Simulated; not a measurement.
# Be2 (triplet): PBE, BLYP, r2SCAN, B97M-V, PBE0, B3LYP over vertical spin and charge gaps, def2-QZVPP

How well do these functionals follow the top wave-function level for Be2 (triplet) over vertical spin and charge gaps?

Computed with an electronic-structure code, Gaussian basis. Level: def2-QZVPP, all electrons in the functionals.

The runs, in order: PBE, BLYP, r2SCAN, B97M-V, PBE0, B3LYP, at charge 0, triplet; charge 0, singlet; charge 0, quintet; charge 1, doublet; charge 1, quartet.

2 further runs of the same task are left out: 2 set aside as unsound or not needed.

## (1) What is computed

The geometry is a PBE0/def2-TZVP stationary point (not a proven minimum).

2 atoms, charge 0, spin multiplicity 3.

Atoms are counted from 1 here; the program's logs count them from 0.

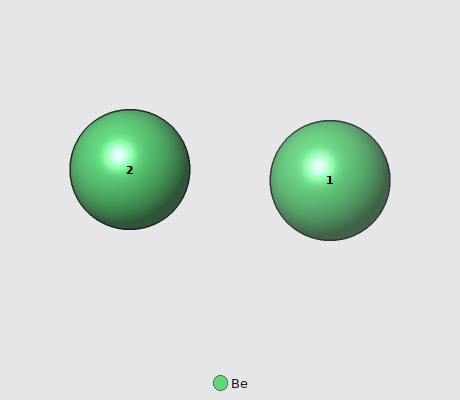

The structure; beryllium green; atoms are numbered from 1 in the order of the file.

No dispersion term is added; B97M-V holds VV10 nonlocal correlation. B3LYP takes the VWN-RPA correlation.

The geometry shown and the zero of energy belong to the point charge 0, triplet. The yardstick, UCCSD(T), and other wave-function levels (R restricted, U unrestricted, valence and pair active spaces) come from earlier runs.

## (2) PBE, charge 0, triplet

in.yaml

```yaml
crystal:
  periodic: [false, false, false]
  atoms:
    - {symbol: Be, position_ang: [0.000000, 0.000000, 0.000000]}
    - {symbol: Be, position_ang: [0.000000, 0.000000, 2.152200]}
basis:
  gaussian: {orbitals: "def2-QZVPP.json"}
magnetization: {spin_polarized: true, initial_magnetization: 2}
hamiltonian: {xc: {name: PBE}}
output: {orbitals: {seedname: orbitals}}
```

Run with:

```console
$ dft run in.yaml --threads 1 --pin off --events-out ev --progress --plain --max-ram 2393MiB
```

Log (excerpt; [...] marks lines left out):

```text
Functional definition: PBE
  name "PBE"
  cite "Perdew, Burke & Ernzerhof, Phys. Rev. Lett. 77, 3865 (1996) doi:10.1103/PhysRevLett.77.3865"
  parent pbe
[...]
328 factors; their error is unknown
[...]
mean field -796.04397621 eV, -29.2540765478 hartree, gradient 7.0e-6 eV, S^2 2.033710; 10 other end points of the search recorded, 0 dependent functions left out
reference -796.04401521 eV, -29.2540779811 hartree; 5, 3 occupied and 67, 69 virtual orbitals, 328 factors
Total energy: -796.04401521 eV, -29.2540779811 hartree
```

Run time: 3.7 s. Hardware: 1 thread of Arm Neoverse V2, shared host.

From the report: ⟨S²⟩ of the determinant 2.034 (pure triplet: 2.00).

## (3) PBE, charge 0, singlet

in.yaml, as its differences from that of step 2:

```diff
@@ -7,3 +7,3 @@
   gaussian: {orbitals: "def2-QZVPP.json"}
-magnetization: {spin_polarized: true, initial_magnetization: 2}
+magnetization: {spin_polarized: true, initial_magnetization: 0}
 hamiltonian: {xc: {name: PBE}}
```

Launched as before.

Log (excerpt; [...] marks lines left out):

```text
Functional definition: PBE
  name "PBE"
  cite "Perdew, Burke & Ernzerhof, Phys. Rev. Lett. 77, 3865 (1996) doi:10.1103/PhysRevLett.77.3865"
  parent pbe
[...]
328 factors; their error is unknown
[...]
mean field -796.55847724 eV, -29.2729841120 hartree, gradient 4.5e-6 eV, S^2 0.442084; 12 other end points of the search recorded, 0 dependent functions left out
reference -796.55851201 eV, -29.2729853896 hartree; 4, 4 occupied and 68, 68 virtual orbitals, 328 factors
Total energy: -796.55851201 eV, -29.2729853896 hartree
```

Run time: 3.8 s. Hardware: 1 thread of Arm Neoverse V2, shared host.

From the report: ⟨S²⟩ of the determinant 0.442 (pure singlet: 0.00).

From charge 0, triplet: -49.6 kJ/mol.

## (4) PBE, charge 0, quintet

in.yaml, as its differences from that of step 3:

```diff
@@ -7,3 +7,3 @@
   gaussian: {orbitals: "def2-QZVPP.json"}
-magnetization: {spin_polarized: true, initial_magnetization: 0}
+magnetization: {spin_polarized: true, initial_magnetization: 4}
 hamiltonian: {xc: {name: PBE}}
```

Same command.

Log (excerpt; [...] marks lines left out):

```text
Functional definition: PBE
  name "PBE"
  cite "Perdew, Burke & Ernzerhof, Phys. Rev. Lett. 77, 3865 (1996) doi:10.1103/PhysRevLett.77.3865"
  parent pbe
[...]
328 factors; their error is unknown
[...]
mean field -793.31310832 eV, -29.1537190038 hartree, gradient 6.3e-7 eV, S^2 6.000003; 4 other end points of the search recorded, 0 dependent functions left out
reference -793.31314823 eV, -29.1537204706 hartree; 6, 2 occupied and 66, 70 virtual orbitals, 328 factors
Total energy: -793.31314823 eV, -29.1537204706 hartree
```

Run time: 2.1 s. Hardware: 1 thread of Arm Neoverse V2, shared host.

From the report: ⟨S²⟩ of the determinant 6.000 (pure quintet: 6.00).

From charge 0, triplet: +263.5 kJ/mol.

## (5) PBE, charge 1, doublet

in.yaml, as its differences from that of step 4:

```diff
@@ -7,3 +7,4 @@
   gaussian: {orbitals: "def2-QZVPP.json"}
-magnetization: {spin_polarized: true, initial_magnetization: 4}
+total_charge: 1
+magnetization: {spin_polarized: true, initial_magnetization: 1}
 hamiltonian: {xc: {name: PBE}}
```

Same command.

Log (excerpt; [...] marks lines left out):

```text
Functional definition: PBE
  name "PBE"
  cite "Perdew, Burke & Ernzerhof, Phys. Rev. Lett. 77, 3865 (1996) doi:10.1103/PhysRevLett.77.3865"
  parent pbe
[...]
328 factors; their error is unknown
[...]
mean field -789.63288794 eV, -29.0184733995 hartree, gradient 9.8e-6 eV, S^2 0.773652; 0 other end points of the search recorded, 0 dependent functions left out
reference -789.63293661 eV, -29.0184751880 hartree; 4, 3 occupied and 68, 69 virtual orbitals, 328 factors
Total energy: -789.63293661 eV, -29.0184751880 hartree
```

Wall time 0.78 s (1 thread of Arm Neoverse V2, shared host).

From the report: ⟨S²⟩ of the determinant 0.774 (pure doublet: 0.75).

From charge 0, triplet: +618.6 kJ/mol.

## (6) PBE, charge 1, quartet

in.yaml, as its differences from that of step 5:

```diff
@@ -8,3 +8,3 @@
 total_charge: 1
-magnetization: {spin_polarized: true, initial_magnetization: 1}
+magnetization: {spin_polarized: true, initial_magnetization: 3}
 hamiltonian: {xc: {name: PBE}}
```

The command is unchanged.

Log (excerpt; [...] marks lines left out):

```text
Functional definition: PBE
  name "PBE"
  cite "Perdew, Burke & Ernzerhof, Phys. Rev. Lett. 77, 3865 (1996) doi:10.1103/PhysRevLett.77.3865"
  parent pbe
[...]
328 factors; their error is unknown
[...]
mean field -786.15588018 eV, -28.8906957210 hartree, gradient 4.7e-6 eV, S^2 3.750003; 7 other end points of the search recorded, 0 dependent functions left out
reference -786.15593395 eV, -28.8906976971 hartree; 5, 2 occupied and 67, 70 virtual orbitals, 328 factors
Total energy: -786.15593395 eV, -28.8906976971 hartree
```

Run time: 2.1 s. Hardware: 1 thread of Arm Neoverse V2, shared host.

From the report: ⟨S²⟩ of the determinant 3.750 (pure quartet: 3.75).

From charge 0, triplet: +954.1 kJ/mol.

## (7) BLYP, charge 0, triplet

in.yaml

```yaml
crystal:
  periodic: [false, false, false]
  atoms:
    - {symbol: Be, position_ang: [0.000000, 0.000000, 0.000000]}
    - {symbol: Be, position_ang: [0.000000, 0.000000, 2.152200]}
basis:
  gaussian: {orbitals: "def2-QZVPP.json"}
magnetization: {spin_polarized: true, initial_magnetization: 2}
hamiltonian: {xc: {name: BLYP}}
```

Same command.

Log (excerpt; [...] marks lines left out):

```text
Functional definition: BLYP
  name "BLYP"
  cite "Becke, Phys. Rev. A 38, 3098 (1988) doi:10.1103/PhysRevA.38.3098"
  cite "Lee, Yang & Parr, Phys. Rev. B 37, 785 (1988) doi:10.1103/PhysRevB.37.785"
[...]
328 factors; their error is unknown
[...]
mean field -797.50587213 eV, -29.3078002317 hartree, gradient 8.1e-6 eV, S^2 2.005030; 9 other end points of the search recorded, 0 dependent functions left out
reference -797.50611557 eV, -29.3078091782 hartree; 5, 3 occupied and 67, 69 virtual orbitals, 328 factors
Total energy: -797.50611557 eV, -29.3078091782 hartree
```

It took 4.9 s on 1 thread of Arm Neoverse V2, shared host.

From the report: ⟨S²⟩ of the determinant 2.005 (pure triplet: 2.00).

## (8) BLYP, charge 0, singlet

in.yaml, as its differences from that of step 7:

```diff
@@ -7,3 +7,3 @@
   gaussian: {orbitals: "def2-QZVPP.json"}
-magnetization: {spin_polarized: true, initial_magnetization: 2}
+magnetization: {spin_polarized: true, initial_magnetization: 0}
 hamiltonian: {xc: {name: BLYP}}
```

Launched as before.

Log (excerpt; [...] marks lines left out):

```text
Functional definition: BLYP
  name "BLYP"
  cite "Becke, Phys. Rev. A 38, 3098 (1988) doi:10.1103/PhysRevA.38.3098"
  cite "Lee, Yang & Parr, Phys. Rev. B 37, 785 (1988) doi:10.1103/PhysRevB.37.785"
[...]
328 factors; their error is unknown
[...]
mean field -798.09955080 eV, -29.3296175204 hartree, gradient 3.3e-6 eV, S^2 0.298823; 11 other end points of the search recorded, 0 dependent functions left out
reference -798.09978912 eV, -29.3296262787 hartree; 4, 4 occupied and 68, 68 virtual orbitals, 328 factors
Total energy: -798.09978912 eV, -29.3296262787 hartree
```

It took 4 s on 1 thread of Arm Neoverse V2, shared host.

From the report: ⟨S²⟩ of the determinant 0.299 (pure singlet: 0.00).

From charge 0, triplet: -57.3 kJ/mol.

## (9) BLYP, charge 0, quintet

in.yaml, as its differences from that of step 8:

```diff
@@ -7,3 +7,3 @@
   gaussian: {orbitals: "def2-QZVPP.json"}
-magnetization: {spin_polarized: true, initial_magnetization: 0}
+magnetization: {spin_polarized: true, initial_magnetization: 4}
 hamiltonian: {xc: {name: BLYP}}
```

Launched as before.

Log (excerpt; [...] marks lines left out):

```text
Functional definition: BLYP
  name "BLYP"
  cite "Becke, Phys. Rev. A 38, 3098 (1988) doi:10.1103/PhysRevA.38.3098"
  cite "Lee, Yang & Parr, Phys. Rev. B 37, 785 (1988) doi:10.1103/PhysRevB.37.785"
[...]
328 factors; their error is unknown
[...]
mean field -794.37535525 eV, -29.1927558586 hartree, gradient 9.4e-6 eV, S^2 6.000004; 9 other end points of the search recorded, 0 dependent functions left out
reference -794.37566697 eV, -29.1927673141 hartree; 6, 2 occupied and 66, 70 virtual orbitals, 328 factors
Total energy: -794.37566697 eV, -29.1927673141 hartree
```

Wall time 4.1 s (1 thread of Arm Neoverse V2, shared host).

From the report: ⟨S²⟩ of the determinant 6.000 (pure quintet: 6.00).

From charge 0, triplet: +302.0 kJ/mol.

## (10) BLYP, charge 1, doublet

in.yaml, as its differences from that of step 9:

```diff
@@ -7,3 +7,4 @@
   gaussian: {orbitals: "def2-QZVPP.json"}
-magnetization: {spin_polarized: true, initial_magnetization: 4}
+total_charge: 1
+magnetization: {spin_polarized: true, initial_magnetization: 1}
 hamiltonian: {xc: {name: BLYP}}
```

Same command.

Log (excerpt; [...] marks lines left out):

```text
Functional definition: BLYP
  name "BLYP"
  cite "Becke, Phys. Rev. A 38, 3098 (1988) doi:10.1103/PhysRevA.38.3098"
  cite "Lee, Yang & Parr, Phys. Rev. B 37, 785 (1988) doi:10.1103/PhysRevB.37.785"
[...]
328 factors; their error is unknown
[...]
mean field -791.27297860 eV, -29.0787456195 hartree, gradient 1.2e-5 eV, S^2 0.769969; 0 other end points of the search recorded, 0 dependent functions left out
reference -791.27325728 eV, -29.0787558609 hartree; 4, 3 occupied and 68, 69 virtual orbitals, 328 factors
Total energy: -791.27325728 eV, -29.0787558609 hartree
```

Run time: 0.81 s. Hardware: 1 thread of Arm Neoverse V2, shared host.

From the report: ⟨S²⟩ of the determinant 0.770 (pure doublet: 0.75).

From charge 0, triplet: +601.4 kJ/mol.

## (11) BLYP, charge 1, quartet

in.yaml, as its differences from that of step 10:

```diff
@@ -8,3 +8,3 @@
 total_charge: 1
-magnetization: {spin_polarized: true, initial_magnetization: 1}
+magnetization: {spin_polarized: true, initial_magnetization: 3}
 hamiltonian: {xc: {name: BLYP}}
```

Launched as before.

Log (excerpt; [...] marks lines left out):

```text
Functional definition: BLYP
  name "BLYP"
  cite "Becke, Phys. Rev. A 38, 3098 (1988) doi:10.1103/PhysRevA.38.3098"
  cite "Lee, Yang & Parr, Phys. Rev. B 37, 785 (1988) doi:10.1103/PhysRevB.37.785"
[...]
328 factors; their error is unknown
[...]
mean field -787.55973807 eV, -28.9422865468 hartree, gradient 1.1e-5 eV, S^2 3.750006; 7 other end points of the search recorded, 0 dependent functions left out
reference -787.56008271 eV, -28.9422992123 hartree; 5, 2 occupied and 67, 70 virtual orbitals, 328 factors
Total energy: -787.56008271 eV, -28.9422992123 hartree
```

Wall time 2.7 s (1 thread of Arm Neoverse V2, shared host).

From the report: ⟨S²⟩ of the determinant 3.750 (pure quartet: 3.75).

From charge 0, triplet: +959.6 kJ/mol.

## (12) r2SCAN, charge 0, triplet

in.yaml

```yaml
crystal:
  periodic: [false, false, false]
  atoms:
    - {symbol: Be, position_ang: [0.000000, 0.000000, 0.000000]}
    - {symbol: Be, position_ang: [0.000000, 0.000000, 2.152200]}
basis:
  gaussian: {orbitals: "def2-QZVPP.json"}
magnetization: {spin_polarized: true, initial_magnetization: 2}
hamiltonian: {xc: {name: r2SCAN}}
```

Launched as before.

Log (excerpt; [...] marks lines left out):

```text
Functional definition: r2SCAN
  name "r2SCAN"
  cite "Furness, Kaplan, Ning, Perdew & Sun, J. Phys. Chem. Lett. 11, 8208 (2020) doi:10.1021/acs.jpclett.0c02405"
  cite "Furness, Kaplan, Ning, Perdew & Sun, J. Phys. Chem. Lett. 11, 9248 (2020) doi:10.1021/acs.jpclett.0c03077"
  parent r2scan
[...]
328 factors; their error is unknown
[...]
mean field -797.27999453 eV, -29.2994993830 hartree, gradient 9.8e-6 eV, S^2 2.058521; 11 other end points of the search recorded, 0 dependent functions left out
reference -797.28001594 eV, -29.2995001700 hartree; 5, 3 occupied and 67, 69 virtual orbitals, 328 factors
Total energy: -797.28001594 eV, -29.2995001700 hartree
```

It took 10 s on 1 thread of Arm Neoverse V2, shared host.

From the report: ⟨S²⟩ of the determinant 2.059 (pure triplet: 2.00).

## (13) r2SCAN, charge 0, singlet

in.yaml, as its differences from that of step 12:

```diff
@@ -7,3 +7,3 @@
   gaussian: {orbitals: "def2-QZVPP.json"}
-magnetization: {spin_polarized: true, initial_magnetization: 2}
+magnetization: {spin_polarized: true, initial_magnetization: 0}
 hamiltonian: {xc: {name: r2SCAN}}
```

The command is unchanged.

Log (excerpt; [...] marks lines left out):

```text
Functional definition: r2SCAN
  name "r2SCAN"
  cite "Furness, Kaplan, Ning, Perdew & Sun, J. Phys. Chem. Lett. 11, 8208 (2020) doi:10.1021/acs.jpclett.0c02405"
  cite "Furness, Kaplan, Ning, Perdew & Sun, J. Phys. Chem. Lett. 11, 9248 (2020) doi:10.1021/acs.jpclett.0c03077"
  parent r2scan
[...]
328 factors; their error is unknown
[...]
mean field -797.73199819 eV, -29.3161102113 hartree, gradient 1.8e-6 eV, S^2 0.691602; 11 other end points of the search recorded, 0 dependent functions left out
reference -797.73201981 eV, -29.3161110057 hartree; 4, 4 occupied and 68, 68 virtual orbitals, 328 factors
Total energy: -797.73201981 eV, -29.3161110057 hartree
```

Wall time 8 s (1 thread of Arm Neoverse V2, shared host).

From the report: ⟨S²⟩ of the determinant 0.692 (pure singlet: 0.00). The determinant is far from a pure spin state, so its energy mixes those of several spin states (harmless only where they are near-degenerate, as at dissociation).

From charge 0, triplet: -43.6 kJ/mol.

## (14) r2SCAN, charge 0, quintet

in.yaml, as its differences from that of step 13:

```diff
@@ -7,3 +7,3 @@
   gaussian: {orbitals: "def2-QZVPP.json"}
-magnetization: {spin_polarized: true, initial_magnetization: 0}
+magnetization: {spin_polarized: true, initial_magnetization: 4}
 hamiltonian: {xc: {name: r2SCAN}}
```

Launched as before.

Log (excerpt; [...] marks lines left out):

```text
Functional definition: r2SCAN
  name "r2SCAN"
  cite "Furness, Kaplan, Ning, Perdew & Sun, J. Phys. Chem. Lett. 11, 8208 (2020) doi:10.1021/acs.jpclett.0c02405"
  cite "Furness, Kaplan, Ning, Perdew & Sun, J. Phys. Chem. Lett. 11, 9248 (2020) doi:10.1021/acs.jpclett.0c03077"
  parent r2scan
[...]
328 factors; their error is unknown
[...]
mean field -794.75542990 eV, -29.2067233442 hartree, gradient 3.0e-6 eV, S^2 6.000023; 4 other end points of the search recorded, 0 dependent functions left out
reference -794.75544852 eV, -29.2067240286 hartree; 6, 2 occupied and 66, 70 virtual orbitals, 328 factors
Total energy: -794.75544852 eV, -29.2067240286 hartree
```

It took 4.9 s on 1 thread of Arm Neoverse V2, shared host.

From the report: ⟨S²⟩ of the determinant 6.000 (pure quintet: 6.00).

From charge 0, triplet: +243.6 kJ/mol.

## (15) r2SCAN, charge 1, doublet

in.yaml, as its differences from that of step 14:

```diff
@@ -7,3 +7,4 @@
   gaussian: {orbitals: "def2-QZVPP.json"}
-magnetization: {spin_polarized: true, initial_magnetization: 4}
+total_charge: 1
+magnetization: {spin_polarized: true, initial_magnetization: 1}
 hamiltonian: {xc: {name: r2SCAN}}
```

Same command.

Log (excerpt; [...] marks lines left out):

```text
Functional definition: r2SCAN
  name "r2SCAN"
  cite "Furness, Kaplan, Ning, Perdew & Sun, J. Phys. Chem. Lett. 11, 8208 (2020) doi:10.1021/acs.jpclett.0c02405"
  cite "Furness, Kaplan, Ning, Perdew & Sun, J. Phys. Chem. Lett. 11, 9248 (2020) doi:10.1021/acs.jpclett.0c03077"
  parent r2scan
[...]
328 factors; their error is unknown
[...]
mean field -790.83672323 eV, -29.0627135304 hartree, gradient 8.4e-6 eV, S^2 0.799729; 0 other end points of the search recorded, 0 dependent functions left out
reference -790.83674280 eV, -29.0627142496 hartree; 4, 3 occupied and 68, 69 virtual orbitals, 328 factors
Total energy: -790.83674280 eV, -29.0627142496 hartree
```

Run time: 2.2 s. Hardware: 1 thread of Arm Neoverse V2, shared host.

From the report: ⟨S²⟩ of the determinant 0.800 (pure doublet: 0.75).

From charge 0, triplet: +621.7 kJ/mol.

## (16) r2SCAN, charge 1, quartet

in.yaml, as its differences from that of step 15:

```diff
@@ -8,3 +8,3 @@
 total_charge: 1
-magnetization: {spin_polarized: true, initial_magnetization: 1}
+magnetization: {spin_polarized: true, initial_magnetization: 3}
 hamiltonian: {xc: {name: r2SCAN}}
```

Launched as before.

Log (excerpt; [...] marks lines left out):

```text
Functional definition: r2SCAN
  name "r2SCAN"
  cite "Furness, Kaplan, Ning, Perdew & Sun, J. Phys. Chem. Lett. 11, 8208 (2020) doi:10.1021/acs.jpclett.0c02405"
  cite "Furness, Kaplan, Ning, Perdew & Sun, J. Phys. Chem. Lett. 11, 9248 (2020) doi:10.1021/acs.jpclett.0c03077"
  parent r2scan
[...]
328 factors; their error is unknown
[...]
mean field -787.56776595 eV, -28.9425815661 hartree, gradient 2.3e-6 eV, S^2 3.750026; 8 other end points of the search recorded, 0 dependent functions left out
reference -787.56778607 eV, -28.9425823054 hartree; 5, 2 occupied and 67, 70 virtual orbitals, 328 factors
Total energy: -787.56778607 eV, -28.9425823054 hartree
```

Run time: 6.5 s. Hardware: 1 thread of Arm Neoverse V2, shared host.

From the report: ⟨S²⟩ of the determinant 3.750 (pure quartet: 3.75).

From charge 0, triplet: +937.1 kJ/mol.

## (17) B97M-V, charge 0, triplet

in.yaml

```yaml
crystal:
  periodic: [false, false, false]
  atoms:
    - {symbol: Be, position_ang: [0.000000, 0.000000, 0.000000]}
    - {symbol: Be, position_ang: [0.000000, 0.000000, 2.152200]}
basis:
  gaussian: {orbitals: "def2-QZVPP.json"}
magnetization: {spin_polarized: true, initial_magnetization: 2}
hamiltonian: {xc: {name: B97M-V}}
```

Launched as before.

Log (excerpt; [...] marks lines left out):

```text
Functional definition: B97M-V
  name "B97M-V"
  cite "Mardirossian & Head-Gordon, J. Chem. Phys. 142, 074111 (2015) doi:10.1063/1.4907719"
  cite "Becke, J. Chem. Phys. 107, 8554 (1997) doi:10.1063/1.475007"
  cite "Vydrov & Van Voorhis, J. Chem. Phys. 133, 244103 (2010) doi:10.1063/1.3521275"
  # Of w^i u^j: cxij and so on, Table III.
[...]
  gx(w, u) = cx00 + cx01*u + cx02*u^2 + (cx10 + cx11*u)*w
[...]
  gos(w, u) = cos00 + cos01*u + cos03*u^3 + cos10*w + cos32*w^3*u^2
[...]
      + integral(e_c_pw_mod_opposite_spin*gos(b97_w_opposite, b97_u_opposite)) + vv10(b, c)
328 factors; their error is unknown
[...]
mean field -798.81884640 eV, -29.3560511462 hartree, gradient 3.0e-6 eV, S^2 2.009893; 7 other end points of the search recorded, 0 dependent functions left out
reference -798.81889982 eV, -29.3560531095 hartree; 5, 3 occupied and 67, 69 virtual orbitals, 328 factors
Total energy: -798.81889982 eV, -29.3560531095 hartree
```

Wall time 10 s (1 thread of Arm Neoverse V2, shared host).

From the report: ⟨S²⟩ of the determinant 2.010 (pure triplet: 2.00).

## (18) B97M-V, charge 0, singlet

in.yaml, as its differences from that of step 17:

```diff
@@ -7,3 +7,3 @@
   gaussian: {orbitals: "def2-QZVPP.json"}
-magnetization: {spin_polarized: true, initial_magnetization: 2}
+magnetization: {spin_polarized: true, initial_magnetization: 0}
 hamiltonian: {xc: {name: B97M-V}}
```

Launched as before.

Log (excerpt; [...] marks lines left out):

```text
Functional definition: B97M-V
  name "B97M-V"
  cite "Mardirossian & Head-Gordon, J. Chem. Phys. 142, 074111 (2015) doi:10.1063/1.4907719"
  cite "Becke, J. Chem. Phys. 107, 8554 (1997) doi:10.1063/1.475007"
  cite "Vydrov & Van Voorhis, J. Chem. Phys. 133, 244103 (2010) doi:10.1063/1.3521275"
  # Of w^i u^j: cxij and so on, Table III.
[...]
  gx(w, u) = cx00 + cx01*u + cx02*u^2 + (cx10 + cx11*u)*w
[...]
  gos(w, u) = cos00 + cos01*u + cos03*u^3 + cos10*w + cos32*w^3*u^2
[...]
      + integral(e_c_pw_mod_opposite_spin*gos(b97_w_opposite, b97_u_opposite)) + vv10(b, c)
328 factors; their error is unknown
[...]
mean field -799.41330182 eV, -29.3778969801 hartree, gradient 8.3e-6 eV, S^2 0.151551; 10 other end points of the search recorded, 0 dependent functions left out
reference -799.41335025 eV, -29.3778987597 hartree; 4, 4 occupied and 68, 68 virtual orbitals, 328 factors
Total energy: -799.41335025 eV, -29.3778987597 hartree
```

Run time: 9.5 s. Hardware: 1 thread of Arm Neoverse V2, shared host.

From the report: ⟨S²⟩ of the determinant 0.152 (pure singlet: 0.00).

From charge 0, triplet: -57.4 kJ/mol.

[end of part 1 of 2]
